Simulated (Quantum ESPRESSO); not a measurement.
## VBr3: magnetism against biaxial strain

Wanted: the trend of the moments of VBr3 with biaxial strain.

Method: PBE with U = 3.2 eV on V d (ortho-atomic projectors); plane waves with GBRV 1.5 PBE potentials, no spin-orbit coupling, in Quantum ESPRESSO 7.5.

### 1. The structure

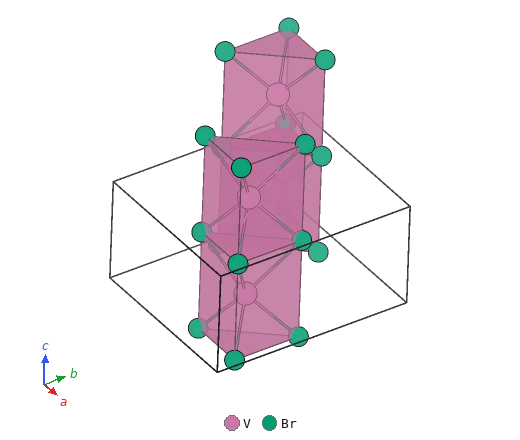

Start, viewed slightly off an axis; vanadium pink, bromine teal. 1×1×2 cells are drawn. Some periodic images of atoms are drawn too.

Structure file:

```cif
data_structure
_symmetry_space_group_name_H-M 'P6_3/mmc'
_symmetry_Int_Tables_number 194
_cell_length_a 9.9427
_cell_length_b 9.9427
_cell_length_c 3.3635
_cell_angle_alpha 90.000
_cell_angle_beta 90.000
_cell_angle_gamma 120.000
_cell_volume 287.96
loop_
_atom_site_label
_atom_site_type_symbol
_atom_site_symmetry_multiplicity
_atom_site_Wyckoff_symbol
_atom_site_fract_x
_atom_site_fract_y
_atom_site_fract_z
_atom_site_occupancy
V1 V 2 d 0.66667 0.33333 0.25000 1
Br1 Br 6 h 0.44195 0.22098 0.75000 1
```

The cell comes from Materials Project 2023-11-01, a database of computed structures, and need not be the stable phase.

### 2. Biaxial 0.96, ferro ++

Lengths in the Cartesian xy plane scale by the factor; z is kept. Atoms keep their fractional places. Seeded atoms are those given a starting moment.

The input, pw.in:

```
&CONTROL
  calculation = 'scf'
  prefix = 'pwscf'
  outdir = './tmp'
  pseudo_dir = './pseudo'
  disk_io = 'nowf'
  tprnfor = .true.
  tstress = .true.
/
&SYSTEM
  ibrav = 0
  celldm(1) = 8
  nat = 8
  ntyp = 2
  ecutwfc = 40
  ecutrho = 280
  nbnd = 48
  occupations = 'smearing'
  smearing = 'fd'
  degauss = 0.00367493
  nspin = 2
  starting_magnetization(1) = 0.1538
  starting_magnetization(2) = 0
/
&ELECTRONS
  conv_thr = 1.6d-08
  electron_maxstep = 150
  mixing_beta = 0.3
/
ATOMIC_SPECIES
V      50.9415 v_pbe_v1.4.uspp.F.UPF
Br     79.9040 br_pbe_v1.4.uspp.F.UPF
CELL_PARAMETERS alat
   2.2546738735338    0.0000000000000    0.0000000000000
  -1.1273369367787    1.9526048517269    0.0000000000000
   0.0000000000000    0.0000000000000    0.7945105464435
ATOMIC_POSITIONS crystal
V       0.6666666700    0.3333333300    0.2500000000
V       0.3333333300    0.6666666700    0.7500000000
Br      0.4419500000    0.2209750000    0.7500000000
Br      0.7790250000    0.2209750000    0.7500000000
Br      0.7790250000    0.5580500000    0.7500000000
Br      0.5580500000    0.7790250000    0.2500000000
Br      0.2209750000    0.7790250000    0.2500000000
Br      0.2209750000    0.4419500000    0.2500000000
K_POINTS automatic
6 6 6 0 0 0
HUBBARD {ortho-atomic}
U V-3d 3.2000
```

Command:

```sh
$ OMP_NUM_THREADS=1 mpirun -n 4 pw.x -nk 4 -in pw.in > pw.out
```

The program printed:

```text
Program PWSCF v.7.5 starts

     Message from routine setup:
     using ibrav=0 with symmetry is DISCOURAGED, use correct ibrav instead

     K-points division:     npool     =       4
     Subspace diagonalization in iterative solution of the eigenvalue problem:

     bravais-lattice index     =            0
     lattice parameter (alat)  =       8.0000  a.u.
     unit-cell volume          =    1790.8851 (a.u.)^3
     number of atoms/cell      =            8
     number of atomic types    =            2
     number of electrons       =        68.00
     number of Kohn-Sham states=           48
     kinetic-energy cutoff     =      40.0000  Ry
     charge density cutoff     =     280.0000  Ry
     scf convergence threshold =      1.6E-08
     mixing beta               =       0.3000
     number of iterations used =            8  plain     mixing
     Exchange-correlation=  SLA  PW   PBX  PBC
                           (   1   4   3   4   0   0   0)
     Hubbard projectors: ortho-atomic
     Hubbard parameters of DFT+U (Dudarev formulation) in eV:
     U(V-3d) =  3.2000

     Internal variables: lda_plus_u =T, lda_plus_u_kind = 0

     Internal variables: orbital_resolved =F, hub_pot_fix =F, apply_U = F

     celldm(1)=   8.000000  celldm(2)=   0.000000  celldm(3)=   0.000000
     celldm(4)=   0.000000  celldm(5)=   0.000000  celldm(6)=   0.000000

     crystal axes: (cart. coord. in units of alat)
               a(1) = (   2.254674   0.000000   0.000000 )
               a(2) = (  -1.127337   1.952605   0.000000 )
               a(3) = (   0.000000   0.000000   0.794511 )

     reciprocal axes: (cart. coord. in units 2 pi/alat)
               b(1) = (  0.443523  0.256068 -0.000000 )
               b(2) = (  0.000000  0.512136  0.000000 )
               b(3) = (  0.000000 -0.000000  1.258637 )

     PseudoPot. # 1 for V  read from file:
     v_pbe_v1.4.uspp.F.UPF
     Pseudo is Ultrasoft + core correction, Zval = 13.0

     PseudoPot. # 2 for Br read from file:
     br_pbe_v1.4.uspp.F.UPF
     Pseudo is Ultrasoft + core correction, Zval =  7.0

     atomic species   valence    mass     pseudopotential
     V                13.00    50.94150     V ( 1.00)
     Br                7.00    79.90400     Br( 1.00)

     Starting magnetic structure
     atomic species   magnetization
     V               0.154
     Br              0.000

     24 Sym. Ops., with inversion, found (12 have fractional translation)

   Cartesian axes

     site n.     atom                  positions (alat units)
         1        V      tau(   1) = (   1.1273369   0.6508683   0.1986276  )
         2        V      tau(   2) = (  -0.0000000   1.3017366   0.5958829  )
         3        Br     tau(   3) = (   0.7473398   0.4314769   0.5958829  )
         4        Br     tau(   4) = (   1.5073340   0.4314769   0.5958829  )
         5        Br     tau(   5) = (   1.1273369   1.0896511   0.5958829  )
         6        Br     tau(   6) = (   0.3799971   1.5211280   0.1986276  )
         7        Br     tau(   7) = (  -0.3799971   1.5211280   0.1986276  )
         8        Br     tau(   8) = (  -0.0000000   0.8629537   0.1986276  )

     number of k points=    28  Fermi-Dirac smearing, width (Ry)=  0.0037
                       cart. coord. in units 2pi/alat
        k(    1) = (   0.0000000   0.0000000   0.0000000), wk =   0.0046296
        k(    2) = (   0.0000000   0.0000000   0.2097728), wk =   0.0092593
        k(    3) = (   0.0000000   0.0000000   0.4195455), wk =   0.0092593
        k(    4) = (   0.0000000   0.0000000  -0.6293183), wk =   0.0046296
        k(    5) = (   0.0000000   0.0853561   0.0000000), wk =   0.0277778
        [... 23 further k-points ...]

     Dense  grid:   141483 G-vectors     FFT dimensions: ( 100, 100,  36)

     Smooth grid:    61279 G-vectors     FFT dimensions: (  75,  75,  30)

     Generating pointlists ...
     new r_m :   0.2442 (alat units)  1.9533 (a.u.) for type    1
     new r_m :   0.2442 (alat units)  1.9533 (a.u.) for type    2

     Initial potential from superposition of free atoms

     starting charge      67.9974, renormalised to      68.0000

     negative rho (up, down):  8.811E-04 6.382E-04

     STARTING HUBBARD OCCUPATIONS:

     =================== HUBBARD OCCUPATIONS ===================
     ------------------------ ATOM    1 ------------------------
     Tr[ns(  1)] (up, down, total) =   3.00000  0.00000  3.00000
     Atomic magnetic moment for atom   1 =   3.00000
     [... lines left out ...]
     ------------------------ ATOM    2 ------------------------
     Tr[ns(  2)] (up, down, total) =   3.00000  0.00000  3.00000
     Atomic magnetic moment for atom   2 =   3.00000
     [... lines left out ...]
     Number of occupied Hubbard levels =    6.0000

     Atomic wfc used for Hubbard projectors are orthogonalized

     Starting wfcs are   44 randomized atomic wfcs +    4 random wfcs

     Self-consistent Calculation

     iteration #  1     ecut=    40.00 Ry     beta= 0.30
     Davidson diagonalization with overlap
     ethr =  1.00E-02,  avg # of iterations =  5.5

     =================== HUBBARD OCCUPATIONS ===================
     ------------------------ ATOM    1 ------------------------
     Tr[ns(  1)] (up, down, total) =   3.08501  0.57792  3.66293
     Atomic magnetic moment for atom   1 =   2.50709
     [... lines left out ...]
     ------------------------ ATOM    2 ------------------------
     Tr[ns(  2)] (up, down, total) =   3.08501  0.57792  3.66293
     Atomic magnetic moment for atom   2 =   2.50709
     [... lines left out ...]
     Number of occupied Hubbard levels =    7.3259

     Threshold (ethr) on eigenvalues was too large:
     Diagonalizing with lowered threshold

     Davidson diagonalization with overlap
     ethr =  1.88E-04,  avg # of iterations =  4.8

     negative rho (up, down):  0.000E+00 1.895E-03

     total energy              =    -571.27206275 Ry
     estimated scf accuracy    <       0.13590516 Ry

     total magnetization       =     4.00 Bohr mag/cell
     absolute magnetization    =     5.93 Bohr mag/cell

     iteration #  2     ecut=    40.00 Ry     beta= 0.30
     Davidson diagonalization with overlap
     ethr =  2.00E-04,  avg # of iterations =  2.3

     negative rho (up, down):  0.000E+00 2.761E-03

     total energy              =    -571.29890241 Ry
     estimated scf accuracy    <       0.05511597 Ry

     total magnetization       =     4.00 Bohr mag/cell
     absolute magnetization    =     5.42 Bohr mag/cell

     [... further iterations left out ...]

     iteration # 10     ecut=    40.00 Ry     beta= 0.30
     Davidson diagonalization with overlap
     ethr =  7.34E-10,  avg # of iterations =  2.0

     negative rho (up, down):  0.000E+00 4.772E-03

     total energy              =    -571.32404628 Ry
     estimated scf accuracy    <       0.00000026 Ry

     total magnetization       =     4.00 Bohr mag/cell
     absolute magnetization    =     5.75 Bohr mag/cell

     iteration # 11     ecut=    40.00 Ry     beta= 0.30
     Davidson diagonalization with overlap
     ethr =  3.79E-10,  avg # of iterations =  2.0

     negative rho (up, down):  0.000E+00 4.772E-03

     Magnetic moment per site  (integrated on atomic sphere of radius R)
     atom   1 (R=0.244)  charge= 10.9237  magn=  2.0464
     atom   2 (R=0.244)  charge= 10.9237  magn=  2.0464
     atom   3 (R=0.244)  charge=  4.7585  magn= -0.1101
     atom   4 (R=0.244)  charge=  4.7585  magn= -0.1101
     atom   5 (R=0.244)  charge=  4.7585  magn= -0.1101
     atom   6 (R=0.244)  charge=  4.7585  magn= -0.1101
     atom   7 (R=0.244)  charge=  4.7585  magn= -0.1101
     atom   8 (R=0.244)  charge=  4.7585  magn= -0.1101

     End of self-consistent calculation

     =================== HUBBARD OCCUPATIONS ===================
     ------------------------ ATOM    1 ------------------------
     Tr[ns(  1)] (up, down, total) =   3.01207  0.60677  3.61884
     Atomic magnetic moment for atom   1 =   2.40531
     [... lines left out ...]
     ------------------------ ATOM    2 ------------------------
     Tr[ns(  2)] (up, down, total) =   3.01207  0.60677  3.61884
     Atomic magnetic moment for atom   2 =   2.40531
     [... lines left out ...]
     Number of occupied Hubbard levels =    7.2377

     [... lines left out ...]
     the Fermi energy is     2.8370 ev

!    total energy              =    -571.32404655 Ry
     estimated scf accuracy    <       0.00000001 Ry
     smearing contrib. (-TS)   =      -0.00303908 Ry
     internal energy E=F+TS    =    -571.32100747 Ry

     The total energy is F=E-TS. E is the sum of the following terms:
     one-electron contribution =    -419.30124521 Ry
     hartree contribution      =     226.47939271 Ry
     xc contribution           =    -196.38756635 Ry
     ewald contribution        =    -182.43270378 Ry
     Hubbard energy            =       0.32111516 Ry

     total magnetization       =     4.00 Bohr mag/cell
     absolute magnetization    =     5.75 Bohr mag/cell

     convergence has been achieved in  11 iterations

     negative rho (up, down):  0.000E+00 4.772E-03

     Forces acting on atoms (cartesian axes, Ry/au):

     atom    1 type  1   force =     0.00000000    0.00000000   -0.00000000
     atom    2 type  1   force =    -0.00000000   -0.00000000    0.00000000
     atom    3 type  2   force =    -0.03757601   -0.02169452   -0.00000000
     atom    4 type  2   force =     0.03757601   -0.02169452    0.00000000
     atom    5 type  2   force =    -0.00000000    0.04338904   -0.00000000
     atom    6 type  2   force =     0.03757601    0.02169452    0.00000000
     atom    7 type  2   force =    -0.03757601    0.02169452   -0.00000000
     atom    8 type  2   force =    -0.00000000   -0.04338904    0.00000000

     Total force =     0.106281     Total SCF correction =     0.000142

     Computing stress (Cartesian axis) and pressure

     negative rho (up, down):  0.000E+00 4.772E-03
          total   stress  (Ry/bohr**3)                   (kbar)     P=       43.23
   0.00028950   0.00000000  -0.00000000           42.59        0.00       -0.00
   0.00000000   0.00028950  -0.00000000            0.00       42.59       -0.00
   0.00000000   0.00000000   0.00030258            0.00        0.00       44.51

=------------------------------------------------------------------------------=
   JOB DONE.
=------------------------------------------------------------------------------=
```

The job ended after 4.7 min (4 MPI ranks of Intel Xeon at 2.70GHz, shared host; peak memory 1.4 GiB; 19 min of CPU time).

Spin moment in the atom's sphere by atom:

```
atom  spin moment in the atom's sphere (μB)
  V1                                   2.05
  V2                                   2.05
 Br3                                  -0.11
 Br4                                  -0.11
 Br5                                  -0.11
 Br6                                  -0.11
 Br7                                  -0.11
 Br8                                  -0.11
```

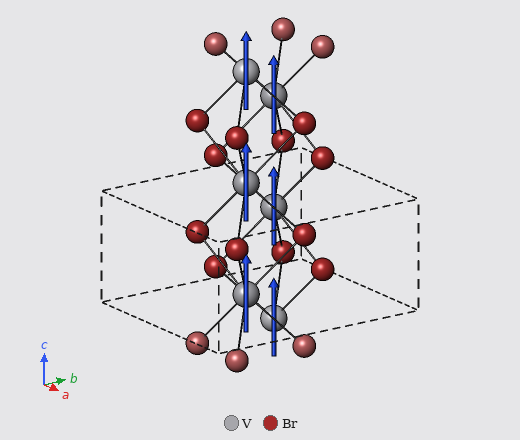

Spin moment in the atom's sphere as arrows, the longest 2.05 μB. Up and down stand for the sign. Arrows give size and sign along the axis of quantisation, drawn up and down the page. 1×1×2 cells are drawn. Some periodic images of atoms are drawn too.

This step gave:

```
smearing term TS       : 0.04135 eV
pressure               : 4.323 GPa
magnetization          : 4 μB
absolute magnetization : 5.747 μB
final state            : ferromagnetic
```

### 3. Biaxial 0.96, antiferro +-

pw.in: that of step 2 with these lines changed.

```diff
@@ -13,6 +13,6 @@
   nat = 8
-  ntyp = 2
+  ntyp = 3
   ecutwfc = 40
   ecutrho = 280
-  nbnd = 48
+  nbnd = 46
   occupations = 'smearing'
@@ -22,3 +22,4 @@
   starting_magnetization(1) = 0.1538
-  starting_magnetization(2) = 0
+  starting_magnetization(2) = -0.1538
+  starting_magnetization(3) = 0
 /
@@ -30,3 +31,4 @@
 ATOMIC_SPECIES
-V      50.9415 v_pbe_v1.4.uspp.F.UPF
+V1     50.9415 v_pbe_v1.4.uspp.F.UPF
+V2     50.9415 v_pbe_v1.4.uspp.F.UPF
 Br     79.9040 br_pbe_v1.4.uspp.F.UPF
@@ -37,4 +39,4 @@
 ATOMIC_POSITIONS crystal
-V       0.6666666700    0.3333333300    0.2500000000
-V       0.3333333300    0.6666666700    0.7500000000
+V1      0.6666666700    0.3333333300    0.2500000000
+V2      0.3333333300    0.6666666700    0.7500000000
 Br      0.4419500000    0.2209750000    0.7500000000
@@ -48,2 +50,3 @@
 HUBBARD {ortho-atomic}
-U V-3d 3.2000
+U V1-3d 3.2000
+U V2-3d 3.2000
```

The program printed:

```text
     [... lines left out ...]
Program PWSCF v.7.5 starts
     [... lines left out ...]
     number of atoms/cell      =            8
     [... lines left out ...]
     number of electrons       =        68.00
     number of Kohn-Sham states=           46
     kinetic-energy cutoff     =      40.0000  Ry
     charge density cutoff     =     280.0000  Ry
     scf convergence threshold =      1.6E-08
     [... lines left out ...]
     12 Sym. Ops. (no inversion) found ( 6 have fractional translation)
     [... lines left out ...]
     number of k points=    28  Fermi-Dirac smearing, width (Ry)=  0.0037
     [... lines left out ...]
     iteration # 13     ecut=    40.00 Ry     beta= 0.30
     [... lines left out ...]
     Magnetic moment per site  (integrated on atomic sphere of radius R)
     atom   1 (R=0.244)  charge= 10.9236  magn=  2.0492
     atom   2 (R=0.244)  charge= 10.9236  magn= -2.0492
     atom   3 (R=0.244)  charge=  4.7584  magn= -0.1054
     atom   4 (R=0.244)  charge=  4.7584  magn= -0.1054
     atom   5 (R=0.244)  charge=  4.7584  magn= -0.1054
     atom   6 (R=0.244)  charge=  4.7584  magn=  0.1054
     atom   7 (R=0.244)  charge=  4.7584  magn=  0.1054
     atom   8 (R=0.244)  charge=  4.7584  magn=  0.1054
     [... lines left out ...]
     Tr[ns(  1)] (up, down, total) =   3.01483  0.60493  3.61976
     [... lines left out ...]
     Tr[ns(  2)] (up, down, total) =   0.60494  3.01483  3.61977
     [... lines left out ...]
     the Fermi energy is     2.8746 ev
!    total energy              =    -571.32348508 Ry
     estimated scf accuracy    <          8.7E-09 Ry
     smearing contrib. (-TS)   =      -0.00182444 Ry
     [... lines left out ...]
     total magnetization       =    -0.00 Bohr mag/cell
     absolute magnetization    =     5.74 Bohr mag/cell
     convergence has been achieved in  13 iterations
     [... lines left out ...]
     Total force =     0.105273     Total SCF correction =     0.000110
     [... lines left out ...]
          total   stress  (Ry/bohr**3)                   (kbar)     P=       43.16
     [... lines left out ...]
```

Run time: 5.4 min. Hardware: 4 MPI ranks; peak memory 1.4 GiB.

Spin moment in the atom's sphere by atom:

```
atom  spin moment in the atom's sphere (μB)
  V1                                   2.05
  V2                                  -2.05
 Br3                                  -0.11
 Br4                                  -0.11
 Br5                                  -0.11
 Br6                                   0.11
 Br7                                   0.11
 Br8                                   0.11
```

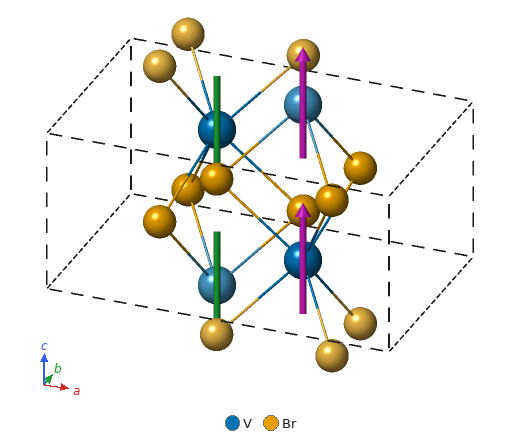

Spin moment in the atom's sphere as arrows, the longest 2.05 μB. Up and down stand for the sign. Arrows give size and sign along the axis of quantisation, drawn up and down the page. The two directions have two colours. Some periodic images of atoms are drawn too.

Numbers from this step:

| Quantity | Value |
| --- | --- |
| smearing term TS | 0.02482 eV |
| pressure | 4.316 GPa |
| magnetization | 0 μB |
| absolute magnetization | 5.74 μB |
| final state | antiferromagnetic |

### 4. Biaxial 0.96, no spin polarisation

pw.in: that of step 3 with these lines changed.

```diff
@@ -13,3 +13,3 @@
   nat = 8
-  ntyp = 3
+  ntyp = 2
   ecutwfc = 40
@@ -20,6 +20,2 @@
   degauss = 0.00367493
-  nspin = 2
-  starting_magnetization(1) = 0.1538
-  starting_magnetization(2) = -0.1538
-  starting_magnetization(3) = 0
 /
@@ -31,4 +27,3 @@
 ATOMIC_SPECIES
-V1     50.9415 v_pbe_v1.4.uspp.F.UPF
-V2     50.9415 v_pbe_v1.4.uspp.F.UPF
+V      50.9415 v_pbe_v1.4.uspp.F.UPF
 Br     79.9040 br_pbe_v1.4.uspp.F.UPF
@@ -39,4 +34,4 @@
 ATOMIC_POSITIONS crystal
-V1      0.6666666700    0.3333333300    0.2500000000
-V2      0.3333333300    0.6666666700    0.7500000000
+V       0.6666666700    0.3333333300    0.2500000000
+V       0.3333333300    0.6666666700    0.7500000000
 Br      0.4419500000    0.2209750000    0.7500000000
@@ -50,3 +45,2 @@
 HUBBARD {ortho-atomic}
-U V1-3d 3.2000
-U V2-3d 3.2000
+U V-3d 3.2000
```

The program printed:

```text
     [... lines left out ...]
Program PWSCF v.7.5 starts
     [... lines left out ...]
     number of atoms/cell      =            8
     [... lines left out ...]
     number of electrons       =        68.00
     number of Kohn-Sham states=           46
     kinetic-energy cutoff     =      40.0000  Ry
     charge density cutoff     =     280.0000  Ry
     scf convergence threshold =      1.6E-08
     [... lines left out ...]
     24 Sym. Ops., with inversion, found (12 have fractional translation)
     [... lines left out ...]
     number of k points=    28  Fermi-Dirac smearing, width (Ry)=  0.0037
     [... lines left out ...]
     iteration # 11     ecut=    40.00 Ry     beta= 0.30
     [... lines left out ...]
     Tr[ns(  1)] =   3.62767
     [... lines left out ...]
     Tr[ns(  2)] =   3.62767
     [... lines left out ...]
     the Fermi energy is     3.3421 ev
!    total energy              =    -571.13740259 Ry
     estimated scf accuracy    <       0.00000001 Ry
     smearing contrib. (-TS)   =      -0.00005500 Ry
     [... lines left out ...]
     convergence has been achieved in  11 iterations
     [... lines left out ...]
     Total force =     0.078774     Total SCF correction =     0.000276
     [... lines left out ...]
          total   stress  (Ry/bohr**3)                   (kbar)     P=       31.13
     [... lines left out ...]
```

Run time: 2.5 min. Hardware: 4 MPI ranks; peak memory 1 GiB.

Read from the output:

```yaml
smearing_term_ts: 7.48e-4 eV
pressure: 3.113 GPa
final_state: non-magnetic (no spin polarisation)
```

(Continued in part 2 of 2.)

[Logs and program files are shortened in this print: banners, set-up blocks, solver, clock and traceback lines can be left out without a mark of their own.]

[Logs are printed without paths, hosts, clocks, repeated set-up lines and the standing remarks that a program may print on its own settings, such as how far it seeks lower states.]

[Hosts, paths, dates, database ids (printed as entryN), source tags and the programs' standing remarks are cut or masked in the printed files.]

[Where a cell is said to come from a database of computed structures, the database is the Materials Project.]
